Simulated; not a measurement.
# Relaxation around Mg on the Ga site in Ga₂O₃

Mg on the Ga site in Ga₂O₃, a crystal with space group C2/m: charge state +1, in a supercell of 120 atoms whose total spin moment was set to 2 μB. The atoms were relaxed with r²SCAN.

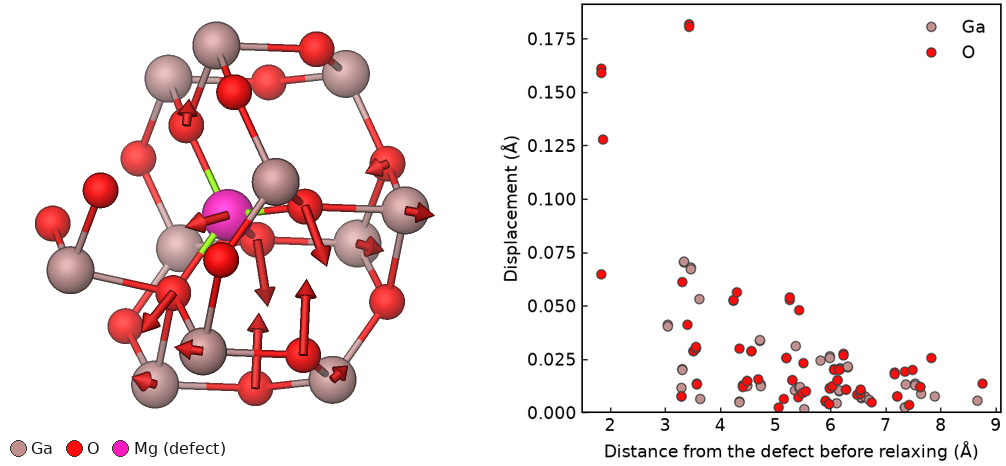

Left: the surroundings of the defect before relaxing, with arrows 8 times as long as the displacements. Right: how far each other atom moves.

The nearest neighbours of the Mg atom are four O. Their distance from it grows from 1.84 to 1.93 Å on average. Mg itself leaves the site's centre by 0.11 Å. The largest displacement of another atom is 0.18 Å; beyond 4.6 Å, half the shortest distance between a defect and its periodic image, no atom moves by more than 0.06 Å.

The run (relaxation of atoms, r2SCAN, spin-polarised, MgGa47O72, 120 atoms, charge +1, k-mesh 1×1×1, cutoff 500 eV) took 41 s on 1 × NVIDIA GB200 (shared by up to 2 runs) with 32 threads of Arm Neoverse V2, shared host.
